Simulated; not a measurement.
# MnNiSi: which moments are parallel?

MnNiSi, orthorhombic, space group Pnma (No. 62). Collinear spins, PBEsol. Red arrows stand for moments up, blue ones for moments down; the arrows' direction in space is only a way to draw them. Other atoms are drawn small. Thin lines mark a cell that repeats in the calculation.

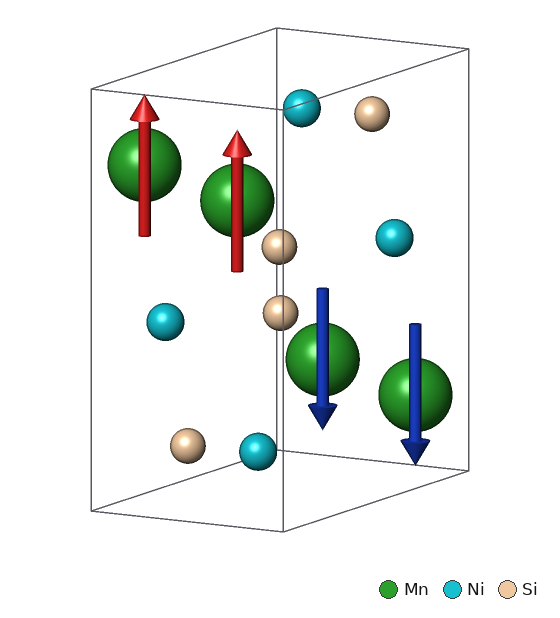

The Mn atoms carry 2.55 μB each, as the program attributes them to the atoms. Counted once each, as many moments point up as down, so the order is antiferromagnetic. Seen from any one Mn atom, both Mn at 2.96 Å are antiparallel; both Mn at 3.15 Å are parallel; both Mn at 3.54 Å are parallel. Whether this order is the lowest in energy takes runs of other orders to tell.

Run time: 2.5 min on 8 threads of Arm Neoverse N1, shared host (SCF, PBEsol, spin-polarised, MnSiNi, 12 atoms, k-mesh 6×10×6, cutoff 420 eV).
